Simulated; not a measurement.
## Single-point calculation, with input and output: La2CdNi2

System: La2CdNi2 (5 atoms in the cell).
Method: DFT PBEsol, scalar-relativistic, plane waves, PAW, spin-polarised.

The structure derives from a Materials Project entry. Figures and captions count atoms from 1; the log counts them from 0 in places.

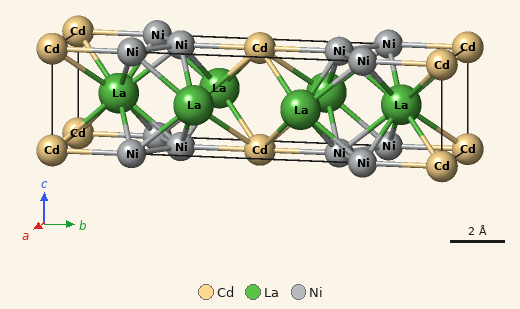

**Figure 1.** The structure (ball-and-stick view of the cell 2 times as large as that of the calculation, set on its symmetry axes, seen slightly off an axis). An atom can appear more than once, as a periodic image. Near neighbours in the periodic cell (some may lie outside the picture): Cd has 8 La at 3.46 Å and 2 Ni at 3.05 Å; La has 4 Cd at 3.46 Å and 6 Ni at 2.95 to 3.07 Å; Ni has 1 Cd at 3.05 Å, 6 La at 2.95 to 3.07 Å and 2 Ni at 2.45 Å.

**Results in brief**

| quantity | value |
| --- | --- |
| outcome | converged |
| space group (tolerance 0.01 Å) | Cmmm (65) |
| electrons treated | 78 |
| free energy | −32118.2702 eV |
| Fermi energy | 12.822 eV |
| gap on the k-point mesh | none (metallic) |
| net moment of the cell | 0.00 μB |
| integrated absolute moment | 0.00 μB |
| pressure | −3.08 GPa |
| largest force (length of the vector) | 0.142 eV/Å |
| hardware | 8 threads of Intel Xeon (Granite Rapids), 32 GiB of memory available, shared host |
| wall time | 7.6 s (CPU time 52 s) |
| peak memory | 0.97 GiB |

The electronic state found may not be the lowest one. Warnings of the run: some starting moments were not kept.

**Input file**
```yaml
crystal:
  lattice:
    - [2.0092452, -7.49162278, 0.0]
    - [2.0092452, 7.49162278, 0.0]
    - [0.0, 0.0, 3.8529343]
  atoms:
    - { symbol: Cd, position: [0.0, 0.0, 0.0] }
    - { symbol: La, position: [0.63734273, 0.36265727, 0.5] }
    - { symbol: La, position: [0.36265727, 0.63734273, 0.5] }
    - { symbol: Ni, position: [0.79666225, 0.20333775, 0.0], spin: 0.8 }
    - { symbol: Ni, position: [0.20333775, 0.79666225, 0.0], spin: 0.8 }
basis:
  ecutwfc: 420
kpoints:
  mp_grid: { grid: [6, 6, 6] }
hamiltonian:
  xc: pbesol
scf:
  occupations: { method: gaussian, width: 0.1 }
  lower_state_search: "off"
output:
  forces: true
  stress: true
  eigenvalues: true
  populations: true
magnetization:
  spin_polarized: true
```

Run as:
```bash
dft run input.yaml --threads 8 --pin off --max-ram 14336MiB --backend cpu --events-out ev --progress --plain --runs-dir out
```

**The program's output**
```
La: projections on atomic orbitals take those of the free atom [Kr 4d10] 4f0 5s2 5p6 5d1 6s2, of charge +0.00 (hamiltonian.pseudopotentials.projection_atoms); the dataset's partial waves leave at most 1.9e-5 of an orbital's norm unspanned inside its sphere
Engine: dft, x86_64-unknown-linux-gnu
Pseudopotentials: kind: paw
Pseudopotential: Cd, paw, valence charge 20, recommended cutoff 420 eV (normal), Cd.paw
Pseudopotential: La, paw, valence charge 11, recommended cutoff 420 eV (normal), La.paw
Pseudopotential: Ni, paw, valence charge 18, recommended cutoff 420 eV (normal), Ni.paw
Functional definition: PBEsol
  exchange = pbesol_x
  correlation = pbesol_c
Crystal: 5 atoms, lattice volume = 115.993 Å³
Basis set: ecut = 420 eV, 2291 PW (Γ), exchange–correlation on 108×108×54 points (8 copies of the dense FFT grid, shifted against one another)
Bands: 48, of which v1, the nominal top of the filled ones, is band 39 counted from 1 (38 counted from 0)
Symmetry: 8 space group operations
Space group: Cmmm (ITA 65), of the structure as read, at distance tolerance 4.9e-5 Å
Magnetic group: BNS 65.481 (UNI 579), of the structure as read, at distance tolerance 4.9e-5 Å
k-points: 52 of 216
Non-local potential: Cd, projectors of the file, l = 0: 3, l = 1: 2, l = 2: 2, l = 3: 1
Non-local potential: La, projectors of the file, l = 0: 3, l = 1: 2, l = 2: 2, l = 3: 3
Non-local potential: Ni, projectors of the file, l = 0: 3, l = 1: 2, l = 2: 3, l = 3: 1
PAW form: soft (Blöchl's): semilocal exchange-correlation on the pseudo side does not see the compensation charge
PAW frozen core: Cd, regenerated for the run's functional, and the local potential with it (the file was generated under x = pbe(κ = 0.804, μ = 0.2195149727645171), c = pbe(β = 0.06672455060314922))
PAW frozen core: La, regenerated for the run's functional, and the local potential with it (the file was generated under x = pbe(κ = 0.804, μ = 0.2195149727645171), c = pbe(β = 0.06672455060314922))
PAW frozen core: Ni, regenerated for the run's functional, and the local potential with it (the file was generated under x = pbe(κ = 0.804, μ = 0.2195149727645171), c = pbe(β = 0.06672455060314922))
PAW one-centre angular grid: Cd, 590 points (default); XC on 64 Gauss nodes
PAW one-centre angular grid: La, 590 points (default); XC on 64 Gauss nodes
PAW one-centre angular grid: Ni, 590 points (default); XC on 64 Gauss nodes
Initial density: superposition of atomic densities (chi_scale 0.1, normalization cell, long waves kept (reshape's long-wave potential 0.01 eV rms))
Starting moments: Σ|m| = 1.6 μB on 2 of 5 sites
Initial wavefunctions: pseudopotential atomic-orbital guess
Functional: x = pbesol(κ = 0.804, μ = 0.12345679012345678), c = pbesol(β = 0.046)
SCF iter   1: F=—  HF=-32121.660584 eV  |F-HF|=—  |Δ(HF+E_count)|=         —  Δρ=5.77e-2 (↑3.87e-2 ↓5.77e-2)  dr2=2.38e1  dr2_m=1.28e0  M=0.326 μB ∫|m|=0.455 μB  β_m=0.30  ethr=3.10e-3  ⟨swp⟩=6.7  Hψ=21535  notcnv=0
preconditioner: auto → Kerker (q_TF=auto, 2.554 Å⁻¹)  [metal: Δε(μ)=0.007 eV  Ē_g=7.702 eV  σ=0.100 eV  W_gap=0.04  n_scr=32 (ndim 8)  ℏωp=24.4 eV  f_vac=0.000  D(μ)=3.73/eV (n_scr^D=30)]
spin=Collinear: Kerker preconditioning applied to the charge; magnetization (m = ρ↑ − ρ↓) channel mixes plain (no charge-response kernel on spin).
SCF iter   2: F=—  HF=-32120.081543 eV  |F-HF|=—  |Δ(HF+E_count)|=    1.58e0  Δρ=3.65e-2 (↑3.65e-2 ↓2.83e-2)  dr2=1.17e1  dr2_m=6.91e-1  M=0.213 μB ∫|m|=0.479 μB  β_m=0.30  ethr=3.10e-3  ⟨swp⟩=3.0  Hψ=8820  notcnv=0  defer=359
SCF iter   3: F=—  HF=-32118.887958 eV  |F-HF|=—  |Δ(HF+E_count)|=    1.19e0  Δρ=4.60e-2 (↑8.99e-3 ↓4.60e-2)  dr2=7.05e0  dr2_m=5.07e-1  M=0.120 μB ∫|m|=0.349 μB  β_m=0.30  ethr=3.10e-3  ⟨swp⟩=3.4  Hψ=8936  notcnv=0  defer=352
SCF iter   4: F=—  HF=-32118.355787 eV  |F-HF|=—  |Δ(HF+E_count)|=   5.32e-1  Δρ=2.21e-2 (↑2.21e-2 ↓1.17e-2)  dr2=6.31e-1  dr2_m=1.98e-1  M=0.165 μB ∫|m|=0.401 μB  β_m=0.30  ethr=3.10e-3  ⟨swp⟩=3.3  Hψ=8239  notcnv=0  defer=370
SCF iter   5: F=—  HF=-32118.248765 eV  |F-HF|=—  |Δ(HF+E_count)|=   1.07e-1  Δρ=1.21e-2 (↑1.21e-2 ↓1.15e-2)  dr2=5.07e-2  dr2_m=1.34e-1  M=0.121 μB ∫|m|=0.350 μB  β_m=0.30  ethr=8.09e-4  ⟨swp⟩=3.3  Hψ=8946  notcnv=0  defer=368
SCF iter   6: F=—  HF=-32118.257832 eV  |F-HF|=—  |Δ(HF+E_count)|=   9.07e-3  Δρ=1.25e-2 (↑1.25e-2 ↓5.28e-3)  dr2=8.22e-2  dr2_m=8.15e-2  M=0.107 μB ∫|m|=0.319 μB  β_m=0.30  ethr=6.50e-5  ⟨swp⟩=2.1  Hψ=8796  notcnv=0  defer=368
SCF iter   7: F=—  HF=-32118.258049 eV  |F-HF|=—  |Δ(HF+E_count)|=   2.16e-4  Δρ=9.30e-3 (↑6.17e-3 ↓9.30e-3)  dr2=1.02e-2  dr2_m=6.29e-2  M=0.076 μB ∫|m|=0.263 μB  β_m=0.30  ethr=6.50e-5  ⟨swp⟩=2.6  Hψ=6630  notcnv=0  defer=368
SCF iter   8: F=—  HF=-32118.260585 eV  |F-HF|=—  |Δ(HF+E_count)|=   2.54e-3  Δρ=7.00e-3 (↑5.64e-3 ↓7.00e-3)  dr2=1.93e-3  dr2_m=4.23e-2  M=0.062 μB ∫|m|=0.229 μB  β_m=0.30  ethr=1.31e-5  ⟨swp⟩=2.0  Hψ=7042  notcnv=0  defer=368
SCF iter   9: F=—  HF=-32118.264245 eV  |F-HF|=—  |Δ(HF+E_count)|=   3.66e-3  Δρ=6.30e-3 (↑4.27e-3 ↓6.30e-3)  dr2=4.80e-3  dr2_m=2.97e-2  M=0.048 μB ∫|m|=0.197 μB  β_m=0.30  ethr=2.47e-6  ⟨swp⟩=2.1  Hψ=8568  notcnv=0  defer=365
Mixer restart at iter 9: flushing history
spin-set hold released at iteration 9 (site moments contracting): the magnetisation degrees of freedom join the quasi-Newton model from the next iteration; the mixer history was flushed
SCF iter  10: F=—  HF=-32118.266060 eV  |F-HF|=—  |Δ(HF+E_count)|=   1.82e-3  Δρ=5.11e-3 (↑5.11e-3 ↓3.54e-3)  dr2=2.08e-3  dr2_m=1.99e-2  M=0.040 μB ∫|m|=0.172 μB  β_m=0.65  ethr=2.47e-6  ⟨swp⟩=2.0  Hψ=6396  notcnv=0  defer=361
SCF iter  11: F=—  HF=-32118.272687 eV  |F-HF|=—  |Δ(HF+E_count)|=   6.63e-3  Δρ=7.10e-3 (↑1.32e-3 ↓7.10e-3)  dr2=6.88e-2  dr2_m=9.03e-3  M=0.018 μB ∫|m|=0.115 μB  β_m=0.39  ethr=2.47e-6  ⟨swp⟩=2.5  Hψ=9664  notcnv=0  defer=361  recentre
SCF iter  12: F=—  HF=-32118.268773 eV  |F-HF|=—  |Δ(HF+E_count)|=   3.91e-3  Δρ=2.85e-3 (↑2.85e-3 ↓1.88e-3)  dr2=8.15e-4  dr2_m=5.94e-3  M=0.019 μB ∫|m|=0.100 μB  β_m=0.72  ethr=2.47e-6  ⟨swp⟩=2.6  Hψ=9363  notcnv=0  defer=361
SCF iter  13: F=—  HF=-32118.270014 eV  |F-HF|=—  |Δ(HF+E_count)|=   1.24e-3  Δρ=2.41e-4 (↑2.41e-4 ↓2.30e-4)  dr2=2.45e-4  dr2_m=1.71e-6  M=-0.003 μB ∫|m|=0.007 μB  β_m=0.75  ethr=1.04e-6  ⟨swp⟩=2.1  Hψ=7966  notcnv=0  defer=361
SCF iter  14: F=—  HF=-32118.270002 eV  |F-HF|=—  |Δ(HF+E_count)|=   1.16e-5  Δρ=1.74e-5 (↑1.74e-5 ↓1.56e-5)  dr2=1.63e-7  dr2_m=2.69e-7  M=-0.001 μB ∫|m|=0.003 μB  β_m=0.80  ethr=3.14e-7  ⟨swp⟩=1.9  Hψ=5543  notcnv=0  defer=362
SCF iter  15: F=—  HF=-32118.270162 eV  |F-HF|=—  |Δ(HF+E_count)|=   1.60e-4  Δρ=4.74e-5 (↑2.60e-5 ↓4.74e-5)  dr2=5.04e-6  dr2_m=1.92e-7  M=-0.001 μB ∫|m|=0.002 μB  β_m=0.80  ethr=1.28e-10  ⟨swp⟩=19.2  Hψ=31963  notcnv=0
iter 16 did not close the SCF: its close was put off for a magnetic moment that had not settled (scf_convergence_deferred on its scf_iter line)
SCF iter  16: F=-32118.270162 eV  HF=-32118.270162 eV  |F-HF|=1.84e-8  |Δ(HF+E_count)|=   1.62e-7  Δρ=3.49e-6 (↑3.49e-6 ↓3.33e-6)  dr2=2.74e-9  dr2_m=1.18e-8  M=-0.000 μB ∫|m|=0.000 μB  β_m=0.87  ethr=1.28e-10  ⟨swp⟩=4.5  Hψ=21784  notcnv=0
iter 17 did not close the SCF: its close was put off for a magnetic moment that had not settled (scf_convergence_deferred on its scf_iter line)
SCF iter  17: F=-32118.270162 eV  HF=-32118.270162 eV  |F-HF|=3.42e-8  |Δ(HF+E_count)|=   3.61e-8  Δρ=3.89e-6 (↑3.89e-6 ↓2.73e-6)  dr2=4.02e-8  dr2_m=1.03e-9  M=-0.000 μB ∫|m|=0.000 μB  β_m=0.87  ethr=3.52e-12  ⟨swp⟩=2.3  Hψ=16274  notcnv=0
iter 18 did not close the SCF: its close was put off for a magnetic moment that had not settled (scf_convergence_deferred on its scf_iter line)
SCF iter  18: F=-32118.270162 eV  HF=-32118.270162 eV  |F-HF|=8.00e-11  |Δ(HF+E_count)|=   1.12e-9  Δρ=3.66e-7 (↑3.66e-7 ↓3.00e-7)  dr2=1.49e-10  dr2_m=9.76e-11  M=-0.000 μB ∫|m|=0.000 μB  β_m=0.93  ethr=3.52e-12  ⟨swp⟩=2.0  Hψ=14655  notcnv=0
SCF iter  19: F=-32118.270162 eV  HF=-32118.270162 eV  |F-HF|=5.53e-10  |Δ(HF+E_count)|=  3.06e-10  Δρ=4.87e-7 (↑4.87e-7 ↓2.93e-7)  dr2=6.28e-10  dr2_m=1.22e-11  M=-0.000 μB ∫|m|=0.000 μB  ethr=1.00e-12  ⟨swp⟩=1.5  Hψ=12367  notcnv=0
WARN: the starting moments were not kept: the SCF closed with an absolute magnetisation of 7.9e-6 μB, where they sum to 1.6 μB in size (2 sites). That is at most 0.1 of that sum. Measured as dr2_m measures the in/out step, that magnetisation stands 1.6e-11 eV from none, at or under the dr2_threshold of 1.0e-7 eV: it is no larger than a step whose dr2_m would equal this threshold. The system may hold no moment; this SCF shows only that its start led to no more than that. To try another start: raise the starting moments (crystal.atoms[].spin, magnetization.per_species, magnetization.initial_magnetization, or on a non-collinear deck that types none of these the spinor_matrix: blocks that start its atoms; where the total moment is fixed, keep their sum and leave initial_magnetization as it is; typed ones take the place of any that the run laid by itself, positive ones on a crystal's lanthanoids without a Hubbard term where scf.initial_density.shell_occupations: [] is typed) or, if the notice of its spin-set hold's release reads "site moments contracting" or "site moments show no strong build", lengthen the hold (scf.mixing.spin_hold: { on: { confirm: 4 } }). Each may lead to a state that holds a moment. A second SCF, from the converged charge density, with the starting moments and any scf.initial_density.shell_occupations laid on it anew, would have followed, and was not run: the deck does not ask for one (magnetization.retry_lost_moments is false, the default). To let it run, set magnetization.retry_lost_moments: true and run the deck again, where that key's refused combinations let it; where memory then withholds it, that run's warning says so.
SCF 1 converged in 19 iterations: F = -32118.270162 eV  dr2 = 6.28e-10
  greatest PAW one-centre occupation: 1.001 electrons in one spin orbital (limit 2), on the Ni atom at site 4 (counted from 0), in its partial waves of l = 1
```

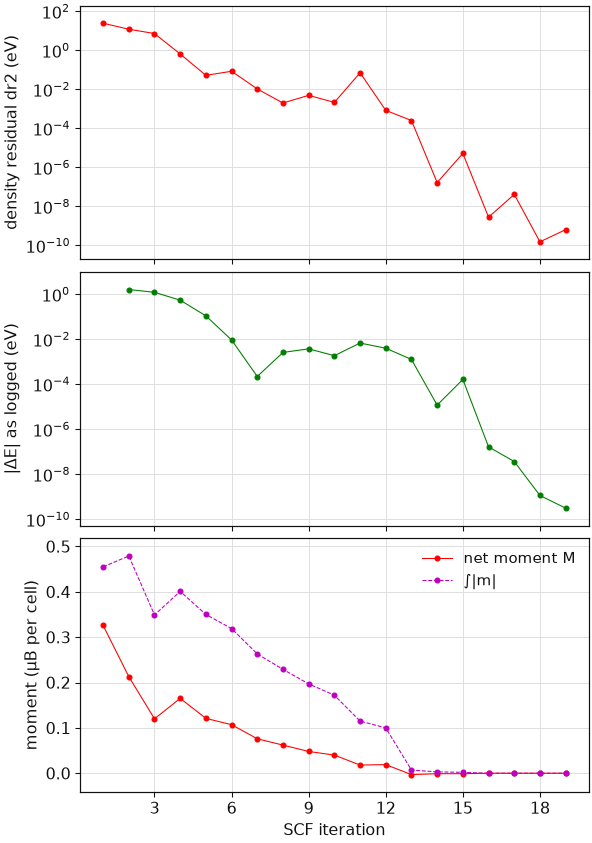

**Figure 2.** Convergence of the self-consistent field: density residual dr2, size of the energy change and magnetic moment against the SCF iteration. The residual falls unevenly and jumps up by a factor of two or more 5 times on the way down. The net moment goes from 0.3 to 0.0 μB per cell, and ∫|m| falls to zero.

```
SCF converged after 19 iterations
Magnetization: -0.0000 μB (39.0000 up, 39.0000 down)
Absolute magnetization: 0.0000 μB (∫|ρ↑−ρ↓|, with the PAW one-centre terms)
Spin contamination: 0.0000 ħ² per cell (⟨S²⟩ above its minimum at these occupations)
Per-site moments (μB) at R_I (Å): [(-5.687999845750476e-8, 1.2567470189455046), (1.8448851465369666e-7, 1.2185243112969322), (1.8448851471504982e-7, 1.2185243112969322), (-1.498953569757826e-6, 1.0097676525409431), (-1.4989535699136546e-6, 1.0097676525409431)]
Free energy (F): -32118.270162 eV
Harris-Foulkes:  -32118.270162 eV  (|F-HF|=5.53e-10)
Internal energy: -32118.253810 eV  (E = F + TS)
E sigma→0 (E₀):  -32118.261986 eV
Entropy (-TS):   -0.016352 eV (-3.270 meV/atom)
Fermi energy:    12.821754 eV
--- Per-component energies (eV) ---
  E_band       = -1208.103473
  E_kinetic    = 1459.434619
  E_local      = -14105.244334  (includes V_loc(G=0)·N_el)
  E_nonlocal   = 1509.171174
  E_hartree    = 6195.210977
  E_xc         = -620.094486
  E_vxc        = -732.807040  (∫ρ·V_xc dr)
  E_paw        = -17867.479405  (= ΣΔE_a)
  E_vpaw       = -1729.077648  (= ΣTr[D̂ρ^β])
  E_aug_tail   = 0.000982  (compensation charges beyond the density's cutoff)
  E_ewald      = -8690.328893
  E_core_change = 1.075556  (= ΣΔE_core)
  E_smearing   = -0.016352  (= −TS)
  E_closure    = -0.000000  (closes the sum)
  Σ components = -32118.270162   (vs F -32118.270162, Δ=0.00e0)
--- Forces (eV/Å), atoms counted from 1 ---
  atom   1  Cd    -0.00000000     0.00000000     0.00000000
  atom   2  La     0.00000000    -0.14202860     0.00000000
  atom   3  La     0.00000000     0.14202860     0.00000000
  atom   4  Ni     0.00000000    -0.04694512     0.00000000
  atom   5  Ni     0.00000000     0.04694512     0.00000000
  max |Σ_I F_I| component: 6.94e-18 eV/Å
--- Stress (GPa, compression-positive) ---
       -3.249791       0.000000       0.000000
        0.000000      -3.528347       0.000000
        0.000000       0.000000      -2.467918
  P = ⅓ Tr σ = -3.0820 GPa (-30.820 kbar)
--- Band table (eV; the first three rows and the last of 104) ---
  k-point 0 ↑: bands = ["-89.6420", "-89.6277", "-89.5036", "-50.5913", "-50.5896", "-50.5447", "-50.2427", "-50.2296", "-50.2161", "-50.1694", "-50.1524", "-50.1323", "-19.5449", "-19.4904", "-3.6790", "-3.1369", "-3.0534", "-3.0514", "-3.0013", "-2.9413", "4.3806", "4.4715", "4.5575", "4.5622", "4.5813", "7.0082", "9.7258", "9.7363", "10.1886", "10.3655", "10.5813", "10.6472", "10.9984", "11.2249", "11.5974", "11.6333", "11.8910", "12.2158", "13.2823", "13.8281", "14.1304", "14.3069", "14.4239", "14.6031", "14.8587", "14.9728", "15.0328", "15.0839"]
  k-point 1 ↑: bands = ["-89.6420", "-89.6277", "-89.5036", "-50.5915", "-50.5896", "-50.5447", "-50.2427", "-50.2297", "-50.2162", "-50.1694", "-50.1524", "-50.1322", "-19.5313", "-19.4781", "-3.6465", "-3.1994", "-3.1217", "-3.1126", "-3.0366", "-3.0363", "4.4231", "4.4943", "4.5390", "4.5536", "4.5547", "7.4466", "9.5862", "10.0028", "10.4107", "10.4186", "10.5262", "10.7497", "10.9434", "11.2887", "11.5485", "11.7021", "11.8967", "12.2593", "13.3817", "13.7334", "14.1383", "14.1399", "14.2769", "14.6921", "14.8280", "14.8405", "15.0516", "15.1013"]
  k-point 2 ↑: bands = ["-89.6420", "-89.6277", "-89.5036", "-50.5919", "-50.5896", "-50.5446", "-50.2427", "-50.2299", "-50.2164", "-50.1694", "-50.1524", "-50.1322", "-19.5038", "-19.4532", "-3.5928", "-3.5524", "-3.4329", "-3.0911", "-3.0068", "-3.0031", "4.4572", "4.5027", "4.5029", "4.5394", "4.5877", "8.5464", "9.1756", "10.2774", "10.5675", "10.6524", "10.8028", "10.8059", "10.8852", "11.3989", "11.5625", "11.8820", "12.1650", "12.2260", "12.4421", "13.7249", "13.7545", "13.7901", "14.3313", "14.8035", "14.9225", "14.9577", "15.0229", "15.0294"]
  k-point 51 ↓: bands = ["-89.6420", "-89.6277", "-89.5036", "-50.5921", "-50.5896", "-50.5446", "-50.2427", "-50.2300", "-50.2165", "-50.1693", "-50.1524", "-50.1323", "-19.4790", "-19.4519", "-3.7009", "-3.6238", "-3.3798", "-3.1654", "-3.0967", "-2.9698", "4.4689", "4.4744", "4.4827", "4.5312", "4.6406", "9.1215", "9.2138", "10.6570", "10.6648", "10.7217", "10.8171", "11.0010", "11.2675", "11.4335", "11.7171", "11.8162", "11.8262", "11.8750", "12.3073", "12.8524", "13.1902", "13.5814", "14.0357", "14.8461", "14.9364", "15.0313", "15.0833", "15.0969"]
--- Löwdin populations: 5 sites ---
  site symbol       q [e]    m [muB]
     0     Cd     19.0717     0.0000
     1     La     11.4279     0.0000
     2     La     11.4279     0.0000
     3     Ni     17.7618    -0.0000
     4     Ni     17.7618    -0.0000
  spilling = 0.007037 (of n_electrons = 78.000000)
```

**File populations.tsv**
```
# site	symbol	l	j	q_up	q_dn
# orbitals = lowdin
# n_electrons = 78.000000
# spilling = 0.007037
# projection_atom_La: [Kr 4d10] 4f0 5s2 5p6 5d1 6s2
0	Cd	0_4S	-	0.995050	0.995050
0	Cd	0_5S	-	0.575329	0.575329
0	Cd	1_4P	-	2.997354	2.997354
0	Cd	2_4D	-	4.968103	4.968103
1	La	0_5S	-	0.975807	0.975807
1	La	0_6S	-	0.394736	0.394736
1	La	1_5P	-	2.975982	2.975982
1	La	2_5D	-	1.263634	1.263633
1	La	3_4F	-	0.103792	0.103792
2	La	0_5S	-	0.975807	0.975807
2	La	0_6S	-	0.394736	0.394736
2	La	1_5P	-	2.975982	2.975982
2	La	2_5D	-	1.263634	1.263633
2	La	3_4F	-	0.103792	0.103792
3	Ni	0_3S	-	0.995043	0.995043
3	Ni	0_4S	-	0.425967	0.425967
3	Ni	1_3P	-	2.996049	2.996049
3	Ni	2_3D	-	4.463847	4.463848
4	Ni	0_3S	-	0.995043	0.995043
4	Ni	0_4S	-	0.425967	0.425967
4	Ni	1_3P	-	2.996049	2.996049
4	Ni	2_3D	-	4.463847	4.463848
```

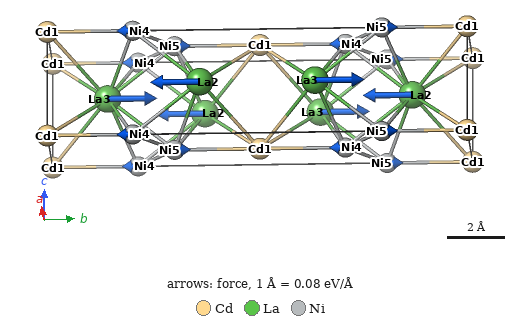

**Figure 3.** Forces on the atoms as blue arrows (ball-and-stick view of the cell 2 times as large as that of the calculation, set on its symmetry axes, seen at an oblique angle; atoms are numbered from 1 in the order of the input). The largest act on La2, La3 (0.14 eV/Å); Ni4, Ni5 (0.05 eV/Å). The geometry is not a stationary point of this energy.
